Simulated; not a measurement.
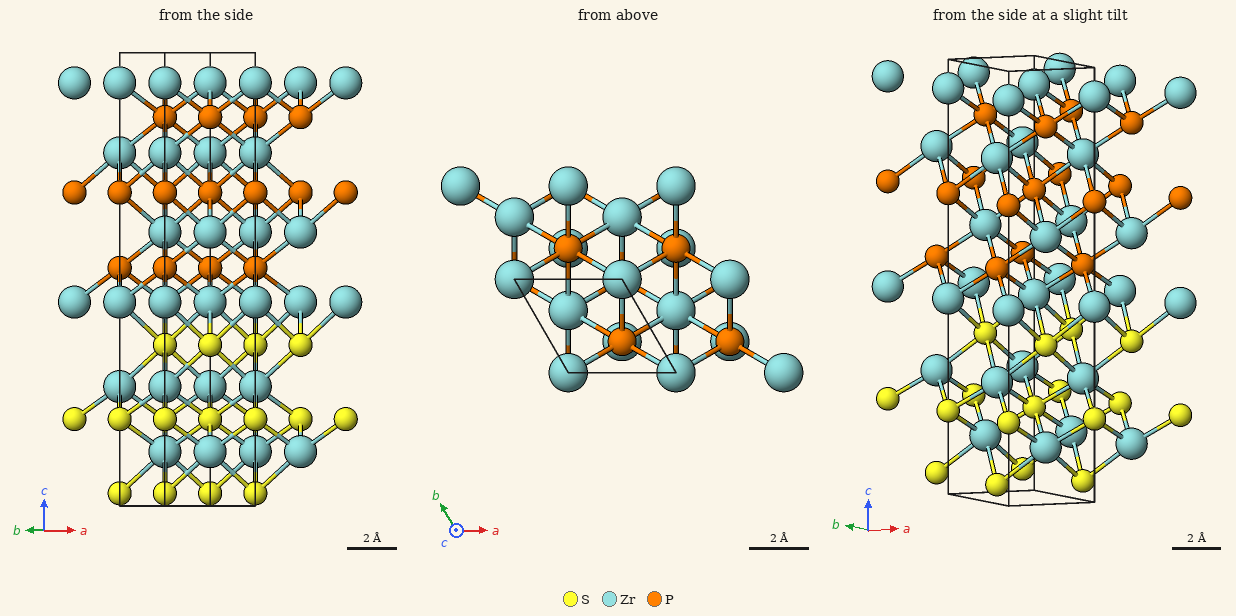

A ball-and-stick picture of a periodic stack of two materials, seen from the side, from above and from the side at a slight tilt; the box is the simulation cell in a reduced setting, and 2×2 cells are drawn in the plane (a layer on the cell's face shows at both ends).

> What does the stack consist of?

ZrS (1 1 1) (Fm-3m, 6 atoms) and ZrP (1 1 1) (Fm-3m, 6 atoms).

> Give the in-plane cell and the period of the stack.

The in-plane vectors are 3.70 and 3.70 Å long, those of ZrS, to which ZrP is strained; the stack repeats after 18.5 Å.

The atoms and the stacking vector were relaxed with DFT PBE, scalar-relativistic, plane waves, PAW, the in-plane cell held. The two parents, named as they started, are listed structures, not always the stable forms, and thin layers can change their stacking on relaxation.

The PBE cell relaxation behind this (12 atoms in its input) took 13 min of wall time on one thread (processor not recorded). The program was a development build.
